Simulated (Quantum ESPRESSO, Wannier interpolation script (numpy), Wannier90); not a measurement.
# FeNi3: Hall response at cheaper and tighter settings, part 3 of 3

Cheaper and tighter settings are run for FeNi3. Which results move, and what do they cost?

Quantum ESPRESSO and Wannier90; PBE, plane waves, spinors with spin–orbit coupling; Wannier interpolation.

So far. Step 10 (SCF on spinors, Quantum ESPRESSO): The run ends ferromagnetic, in the typed pattern. Step 10 (SCF on spinors, Quantum ESPRESSO): Against the run before, the free energy moves by -28 meV an atom.

### 12. Sums over the zone

Level of this step: Wannier interpolation of PBE plane-wave DFT on spinors with spin-orbit coupling, PseudoDojo norm-conserving fully relativistic potentials; rigid bands, intrinsic parts; majority spin along the axis (Wannier interpolation script (numpy)).

The same sums are made on Wannier90's model.

Input file berry.in:

```
seed = w
model = wannier90
reduce_mesh = true
fermi_energy = 18.60422
temperature = 300
threads = 8
electrons = 38
moments = 0.000 -0.000 2.999  -0.000 -0.000 0.715  -0.000 -0.000 0.715  -0.000 0.000 0.715
meshes = 20 20 20  45 45 45  70 70 70
outer_window = 9.24 72.48
frozen_window = 9.24 22.6
l_leaves_out = 2 5 8 11  # p shells of the metals
broadening = 0.05
plane = -0.5 -0.5 -0.0  1 0 0  0 1 0
plane_points = 61
node_window = 0.2
node_mesh = 10
```

Run with:

```
> python berry.py berry.in
```

The program printed:

```text
Wannier interpolation of Berry-phase quantities

 bands 146, functions 72, k-points 125 (5 5 5), neighbours 6
 states in the outer window: 138 to 144; frozen: 44 to 48
 subspace: Omega_I = 37.2886 A^2 [...]; least singular value of the projections 2.76e-01; [...]; share on the trial orbitals 0.9750
 total spread 69.6098 A^2
   n      centre (A)                     spread (A^2)
   1    0.0000    0.0000    0.0000     1.6694
   2    0.0000    0.0000    0.0000     1.7140
   3    0.0000    0.0000    0.0000     1.5959
   4    0.0000    0.0000    0.0000     1.6442
   5    0.0000    0.0000    0.0000     1.5959
   6    0.0000    0.0000    0.0000     1.6442
[...]
sums are averaged over 16 operations of the point group (8 with time reversal)
 Fermi level of the model for 38 electrons at 300 K: 18.6210 eV (+17 meV from the typed one)
 model ready after 22 s

 anomalous Hall conductivity at the Fermi level (S/cm)
   mesh            T = 0: yz          zx          xy    |  T: yz          zx          xy       seconds   points summed
   20   20   20          0.0         0.0       -74.8  |         0.0         0.0      -104.3      15.8      8000
   45   45   45          0.0         0.0        87.5  |         0.0         0.0       183.2      18.9      9375
   70   70   70          0.0         0.0     -1626.8  |         0.0         0.0        -5.4      65.9     36000
 mesh 20 20 20: spin Hall z:xy x:yz y:zx     229.6    1789.1    2111.8; orbital    1295.5    1389.7    1426.5; Nernst   0.000   0.000  -0.316
 mesh 45 45 45: spin Hall z:xy x:yz y:zx     219.8    1755.4    1792.2; orbital    1277.6    1379.8    1417.9; Nernst   0.000   0.000   0.508
 mesh 70 70 70: spin Hall z:xy x:yz y:zx     223.2    1765.7    1762.8; orbital    1276.4    1374.3    1409.0; Nernst   0.000   0.000  -3.616
 largest part removed by the averaging on the shifted mesh 20 20 20 (noise of model and mesh): ahc 33, shc 113, ohc 33

 at the Fermi level, T = 300 K: states below 38.000, density of states 3.418 /eV a cell
 anomalous Nernst conductivity yz zx xy (A/(m K)):     0.000     0.000    -3.616
 plasma energies xx yy zz (eV):    5.564    5.564    5.546
 spin moment of the model (muB):    0.000    0.000    4.894
 orbital moment about the atoms (muB):   0.0000   0.0000   0.1976
 spin Hall conductivity ((hbar/e) S/cm); rows current, columns field
   x         0.0        0.0        0.0
             0.0        0.0     1765.7
             0.0    -1762.8        0.0
   y         0.0        0.0    -1765.7
             0.0        0.0        0.0
          1762.8        0.0        0.0
   z         0.0      223.2        0.0
          -223.2        0.0        0.0
             0.0        0.0        0.0
 orbital (atom-centred) Hall conductivity ((hbar/e) S/cm); rows current, columns field
   x         0.0        0.0        0.0
             0.0        0.0     1374.3
             0.0    -1409.0        0.0
   y         0.0        0.0    -1374.3
             0.0        0.0        0.0
          1409.0        0.0        0.0
   z         0.0     1276.4        0.0
         -1276.4        0.0        0.0
             0.0        0.0        0.0
[...]
curvature map on 61 x 61 points: largest |Omega| x y z (A^2)        0.0        0.0       92.7

 touching points of neighbouring bands within 0.2 eV: 32 found (49 s; the search isn't exhaustive)
    k (fractional)              lower band  E-EF (eV)  Chern number
  -0.4532   0.0106   0.0000       39      -0.044 line or unresolved
   0.0106  -0.4532   0.0000       39      -0.044 line or unresolved
   0.0245  -0.0693   0.0000       35       0.151 line or unresolved
  -0.0693   0.0245   0.0000       35       0.151 line or unresolved
   0.0000   0.0000   0.1179       35      -0.046       -1
   0.0000   0.0873   0.0659       35       0.007 line or unresolved
   0.0873   0.0000   0.0659       35       0.007 line or unresolved
   0.0000   0.0000   0.1105       34      -0.038       +1
   0.5000   0.5000   0.4802       41       0.082       -1
  -0.0612   0.5000  -0.0602       39      -0.024 line or unresolved
   0.5000  -0.0612  -0.0602       39      -0.024 line or unresolved
  -0.4750  -0.4052   0.4750       38      -0.104 line or unresolved
  -0.5000   0.2415  -0.4189       38      -0.096 line or unresolved
   0.2415  -0.5000  -0.4189       38      -0.096 line or unresolved
  -0.2415  -0.5000   0.4189       38      -0.096 line or unresolved
  -0.5000  -0.2415   0.4189       38      -0.096 line or unresolved
  -0.4201   0.2355  -0.5000       38      -0.078 line or unresolved
   0.2355  -0.4201  -0.5000       38      -0.078 line or unresolved
   0.5000  -0.2415  -0.4189       38      -0.096 line or unresolved
  -0.2415   0.5000  -0.4189       38      -0.096 line or unresolved
  -0.2563   0.4277   0.5000       38      -0.074 line or unresolved
   0.4277  -0.2563   0.5000       38      -0.074 line or unresolved
   0.2403  -0.4217  -0.5000       38      -0.078 line or unresolved
  -0.4217   0.2403  -0.5000       38      -0.078 line or unresolved
   0.0111  -0.4058   0.0000       39       0.043 line or unresolved
  -0.4058   0.0111   0.0000       39       0.043 line or unresolved
   0.0104  -0.4827   0.0000       39      -0.072 line or unresolved
  -0.4827   0.0104   0.0000       39      -0.072 line or unresolved
   0.3513   0.4819   0.5000       38      -0.006 line or unresolved
   0.4819   0.3513   0.5000       38      -0.006 line or unresolved
  -0.0108  -0.4338   0.0000       39      -0.014 line or unresolved
  -0.4338  -0.0108   0.0000       39      -0.014 line or unresolved

 done after 207 s
```

The job ended after 3.5 min (8 threads of Arm Neoverse V2, shared host; peak memory 2 GiB; 16 min of CPU time).

The model follows the run's bands within 1.5 eV of the Fermi energy to 8.6 meV r.m.s. and 73 meV at worst, inside the 50 and 400 meV that were set as limits.

On the meshes from coarse to fine the Hall conductivity along the spin axis at 300 K reads -104, 183 and -5 S/cm. The value is small, and the last step changes it by about 189.

On the meshes from coarse to fine the spin Hall component z:xy at 300 K reads 230, 220 and 223 (hbar/e) S/cm. The last step changes it by about 2 %, so at the Fermi energy the sum has settled for this model.

### 13. Side by side

```tsv
run	Hall conductivity along the spin axis (S/cm)	spin Hall conductivity ((hbar/e) S/cm)	miss along the path near the Fermi energy, r.m.s. (eV)
1006.8 eV, SCF 5×5×5, Wannier 3×3×3	81	204	0.0407
1129.3 eV, SCF 6×6×6, Wannier 4×4×4	-69	216	0.0068
1333.4 eV, SCF 8×8×8, Wannier 5×5×5	-5	223	0.0086
```

The runs together. The anomalous Hall conductivity by shift of the Fermi energy, zero at the neutral filling:

```tsv
shift of the Fermi energy (eV)	1006.8 eV, SCF 5×5×5, Wannier 3×3×3 (S/cm)	1129.3 eV, SCF 6×6×6, Wannier 4×4×4 (S/cm)	1333.4 eV, SCF 8×8×8, Wannier 5×5×5 (S/cm)
-1.4	-1133	-976	-881
-1.2	-313	-539	-710
-1.0	-2873	-3036	-2438
-0.8	-1006	-718	-606
-0.6	-1170	-861	-885
-0.4	-243	445	-390
-0.2	-134	-170	-432
0.0	81.5	-69.0	-5.40
0.2	200	366	-183
0.4	-13503	-997	-906
0.6	-1081	-1059	-1402
0.8	-542	-106	-30.5
1.0	62.3	-235	-102
1.2	1334	711	4994
1.4	-16.9	3659	378
```

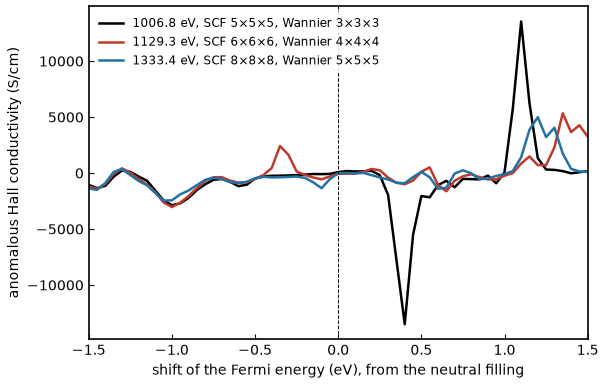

Anomalous Hall conductivity, plotted against shift of the Fermi energy.

### 14. Summary of results

* Hall conductivity along the spin axis, 1006.8 eV, SCF 5×5×5, Wannier 3×3×3: 81 S/cm, in doubt
* Hall conductivity along the spin axis, 1129.3 eV, SCF 6×6×6, Wannier 4×4×4: -69 S/cm, in doubt
* Hall conductivity along the spin axis, 1333.4 eV, SCF 8×8×8, Wannier 5×5×5: -5 S/cm, in doubt

What this shows: From the first to the last of the runs compared the Hall conductivity along the spin axis goes from 81 to -5 S/cm; the last two runs differ by about 64, less than the last mesh step of their own sums (189), so at the Fermi energy no effect of these settings is shown. In doubt for 1006.8 eV, SCF 5×5×5, Wannier 3×3×3: the Hall value (not converged in the mesh; on the coarsest mesh the averaging over the point group removed a part that isn't small against it) and the spin Hall value (on the coarsest mesh the averaging over the point group removed a part that isn't small against it). In doubt for 1129.3 eV, SCF 6×6×6, Wannier 4×4×4: the Hall value (not converged in the mesh) and the spin Hall value (on the coarsest mesh the averaging over the point group removed a part that isn't small against it). In doubt for 1333.4 eV, SCF 8×8×8, Wannier 5×5×5: the Hall value (not converged in the mesh; on the coarsest mesh the averaging over the point group removed a part that isn't small against it). The spin Hall value goes 204? → 216? → 223 (? marks a value in doubt). The net moment goes 4.86 → 4.93 → 4.97 μB, and the miss along the path 41 → 6.8 → 8.6 meV. Only the intrinsic part is computed; wherever there are carriers, scattering adds side-jump and skew parts of either sign. The typed magnetic state was kept; it was not shown to be the lowest, and a real sample may order otherwise.

[Logs and program files are shortened in this print: banners, set-up blocks, solver, clock and traceback lines can be left out without a mark of their own.]

[Logs are printed without paths, hosts, clocks, repeated set-up lines and the standing remarks that a program may print on its own settings, such as how far it seeks lower states.]

[Hosts, paths, dates, database ids (printed as entryN), source tags and the programs' standing remarks are cut or masked in the printed files.]

[Where a cell is said to come from a database of computed structures, the database is the Materials Project.]

[Lattice constants of own cells that a recipe calls measured were typed without a cited source.]

[This study's Quantum ESPRESSO runs used version 7.5.]
